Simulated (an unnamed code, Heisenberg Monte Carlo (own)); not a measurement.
## MnF2: the spin model worked by hand

Given the computed couplings of MnF2, work out by hand what they imply, and check the program's own numbers.

Main program and level: unnamed code; PBE with U = 4 eV on Mn d; plane-wave spin-polarised DFT, collinear, PAW, exchange couplings from one run's states; PAW set soft_1.

**Measured values to reproduce.**

“Elastic and magnetic effects on the infrared phonon spectra of MnF2” (2009, arxiv:0910.3137) quotes from earlier work for MnF2, rutile (literature value): ordering temperature (Neel temperature) 68 K [literature value cited in the introduction].

In doubt: warnings of the run leave room for a lower electronic state (unnamed code), so energies may not be the lowest and differences between runs may mislead.

**1. Starting point**

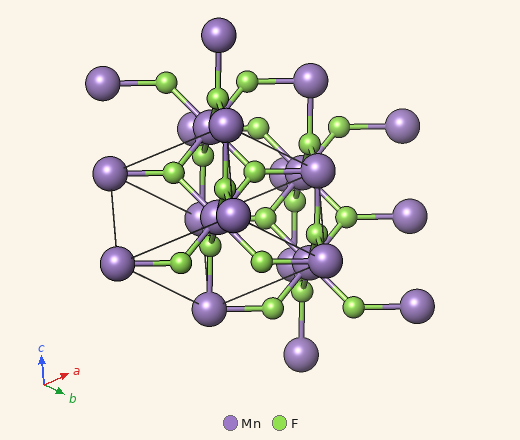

Start, viewed from a free direction; manganese light purple, fluorine green. 1×2×2 cells are drawn. Some periodic images of atoms are drawn too.

Structure file:

```cif
data_structure
_symmetry_space_group_name_H-M 'P4_2/mnm'
_symmetry_Int_Tables_number 136
_cell_length_a 4.8738
_cell_length_b 4.8738
_cell_length_c 3.3107
_cell_angle_alpha 90.000
_cell_angle_beta 90.000
_cell_angle_gamma 90.000
_cell_volume 78.64
loop_
_atom_site_label
_atom_site_type_symbol
_atom_site_symmetry_multiplicity
_atom_site_Wyckoff_symbol
_atom_site_fract_x
_atom_site_fract_y
_atom_site_fract_z
_atom_site_occupancy
Mn1 Mn 2 a 0.00000 0.00000 0.00000 1
F1 F 4 f 0.30530 0.30530 0.00000 1
```

**2. What the run gave**

Input file input.yaml:

```yaml
crystal:
  lattice:
    - [4.8738, 0.0, 0.0]
    - [0.0, 4.8738, 0.0]
    - [0.0, 0.0, 3.3107]
  atoms:
    - { symbol: Mn, position: [0.0, 0.0, 0.0], spin: 4.2 }
    - { symbol: Mn, position: [0.5, 0.5, 0.5], spin: -4.2 }
    - { symbol: F, position: [0.3053, 0.3053, 0.0] }
    - { symbol: F, position: [0.1947, 0.8053, 0.5] }
    - { symbol: F, position: [0.6947, 0.6947, 0.0] }
    - { symbol: F, position: [0.8053, 0.1947, 0.5] }
magnetization:
  spin_polarized: true
kpoints:
  mp_grid: { grid: [8, 8, 8] }
  band_path:
    path:
      - [0.0, 0.0, 0.0]
      - [0.5, 0.5, 0.0]
      - [0.5, 0.5, 0.0]
      - [0.5, -0.5, 0.0]
      - [0.0, 0.0, 0.0]
      - [0.0, 0.0, 0.5]
      - [0.5, -0.5, 0.5]
    npoints: 11
hamiltonian:
  xc: pbe
  hubbard:
    sites: [{ species: Mn, l: d, u_eff: 4.0, starting_ns: occupation_matrices }]
    projectors: ortho-atomic
  pseudopotentials: { kind: paw, paw: { folder: soft_1 } }
scf:
  occupations: { method: fermi_dirac, width: 0.05 }
  lower_state_search: "off"
output:
  write_bands: true
  eigenstates:
    nscf_kmesh: { grid: [8, 8, 10] }
    top_band: c58
    exchange_couplings: { magnetic: [{ species: Mn }] }
checkpoint:
  read: ground.run
```

Command:

```console
dft run input.yaml --threads 4 --pin off --max-ram 15360MiB --backend cpu --events-out ev --progress --plain --runs-dir out
```

Numbers of over 12 decimals in the logs are rounded to 6 here.

Log:

```text
[...]
k-point 0 ↑: bands = [... 25 lower, 3.1866, 3.5993, 4.7390, 5.2014, 8.8828, 10.9015, 11.4048, 11.4158, ... 7 higher]
  k-point 1 ↑: bands = [... 25 lower, 3.3746, 3.5636, 4.7292, 5.0398, 9.2950, 10.9904, 11.3733, 11.3813, ... 7 higher]
  k-point 2 ↑: bands = [... 25 lower, 3.5071, 3.6507, 4.7155, 4.7326, 10.3196, 11.1966, 11.2963, 11.3080, ... 7 higher]
  k-point 104 ↓: bands = [... 25 lower, 3.3559, 3.6795, 4.4355, 5.0021, 11.1789, 11.1996, 11.4261, 11.7304, ... 7 higher]
Occupation matrices written to <dir>
[key lines of the parts left out:]
SCF converged after 13 iterations
Magnetization: 0.0000 μB (29.0000 up, 29.0000 down)
Free energy (F): -11033.081282 eV
Fermi energy:    7.159623 eV
```

Elapsed: 16 min, on 4 threads of Arm Neoverse V1, shared host; peak memory 2.1 GiB.

This run about the antiferromagnetic state, at constrained moments, gave the couplings below. The convention is E = −Σ J_ij e_i·e_j over ordered pairs of unit vectors, so every pair counts twice and J > 0 favours parallel moments. The Mn atoms that carry the moments see the same couplings, so one of them stands for all; s is +1 for neighbours whose moment is parallel in this state and −1 for opposed ones.

| distance (Å) | neighbours z | s | J (meV) |
| --- | --- | --- | --- |
| 3.31 | 2 | +1 | 0.612 |
| 3.82 | 8 | -1 | -1.89 |

Shells beyond 3.82 Å are left out: from this cut on the running sum stays, over the next shells, within 2.5 % of the sum out to 11.5 Å, so closeness to the program's value is partly built in; the exercise shows the formula.

**3. Mean-field temperature**

In mean field each spin sees h = 2 J₀ m along its own direction, with J₀ = Σ z s J (the 2 comes from counting each pair twice). For classical unit spins m = coth x − 1/x with x = h/k_BT, which is x/3 for small x, so order sets in at k_BT = 2 J₀/3.

| distance (Å) | z × s × J | term (meV) | running J₀ (meV) | 2 J₀/3k_B (K) |
| --- | --- | --- | --- | --- |
| 3.31 | 2 × (+1) × (0.612) | 1.22 | 1.22 | 9.47 |
| 3.82 | 8 × (-1) × (-1.89) | 15.1 | 16.3 | 126 |

With k_B = 0.08617 meV/K: T = 2 × 16.34 / (3 × 0.08617) = 126 K. The program, summing all shells, gives 125 K.

**4. Energies of other orders**

The energy of a collinear order is −Σ z s J a spin, with the signs s of that order. Summed by program over every pair out to 11.5 Å, against the free energies of self-consistent runs at a smearing of 0.05 eV (meV a magnetic atom, above «antiferro +−»; q in fractions of the reciprocal vectors of the smallest cell):

| typed order | from the couplings | self-consistent | largest moment (μB) |
| --- | --- | --- | --- |
| antiferro q=(0,0,1/2) +−+− | 17.4 | 9.13 | 4.23 |
| antiferro q=(1/2,1/2,1/2) +−+− | 17.7 | 9.36 | 4.23 |
| antiferro q=(1/2,1/2,0) +−+− | 14.9 | 9.60 | 4.23 |
| antiferro q=(0,1/2,0) +−+− | 14.9 | 9.64 | 4.23 |
| ferro ++ | 30.2 | 20.1 | 4.24 |

**5. Summary of results**

```json
{"J₀ from the table": "16.3 meV", "mean-field temperature by hand": "126 K", "mean-field temperature of the program": "125 K"}
```

**Reading.** The table gives J₀ = 16.3 meV and a mean-field temperature of 126 K, 1.1 % from the program's value. Summed by distance, the neighbours at 3.82 Å support the order most, with 15.1 meV. The couplings miss the energies of the other orders by up to 90 %; leaving out the last 1 Å of pairs moves the sums by under 0.01 meV. Fluctuations lower the estimate: 90.0 K by Tyablikov, 93.4 K by Monte Carlo (own code), smoothed heat-capacity peak and 103 K by its susceptibility peak, against 125 K in mean field. Possible causes of the miss against experiment: the U used is a customary value.

To bear in mind: The temperatures are classical; the common factor (S+1)/S = 1.4 would raise each of them and widen every miss. On simple test lattices, Monte Carlo cells of this size put the heat-capacity peak about 5 % under the transition. This exercise is set only for crystals whose listed pairs give the program's mean-field value within 4 %, so that agreement is no test of the method. Temperatures are for classical spins of fixed length. The cell is a database entry; whether it is the phase that this substance takes at low temperature was not checked, so the results belong to this structure alone. The program's own search for lower states was off in the run that this rests on.

Computed beside measured:

| quantity | measured | mean field, by hand | Tyablikov | Monte Carlo (own code), smoothed heat-capacity peak | its susceptibility peak |
| --- | --- | --- | --- | --- | --- |
| ordering temperature (K) | 68 | 126 (+86.0 %) | 90 (+32.4 %) | 93 (+37.4 %) | 103 (+51.2 %) |

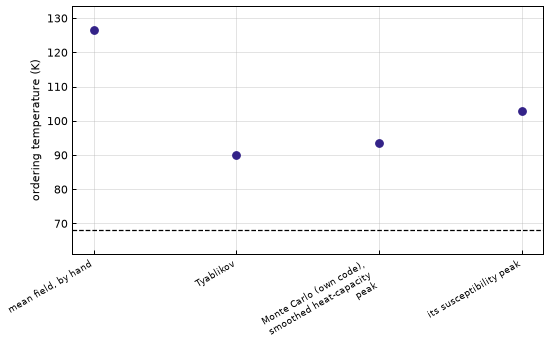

The ordering temperature by level; the dashed line is the measured value.

Measured values from arxiv:0910.3137 (2009).

**Verdict.** For the ordering temperature, of the levels listed nearest comes Tyablikov (+32.4 %, a clear miss) and farthest mean field, by hand (+86.0 %, a clear miss). No cell relaxation is part of this session.

[Logs and program files are shortened in this print: banners, set-up blocks, solver, clock and traceback lines can be left out without a mark of their own.]

[Logs are printed without paths, hosts, clocks, repeated set-up lines and the standing remarks that a program may print on its own settings, such as how far it seeks lower states.]

[Hosts, paths, dates, database ids (printed as entryN), source tags and the programs' standing remarks are cut or masked in the printed files.]

[Where a cell is said to come from a database of computed structures, the database is the Materials Project.]
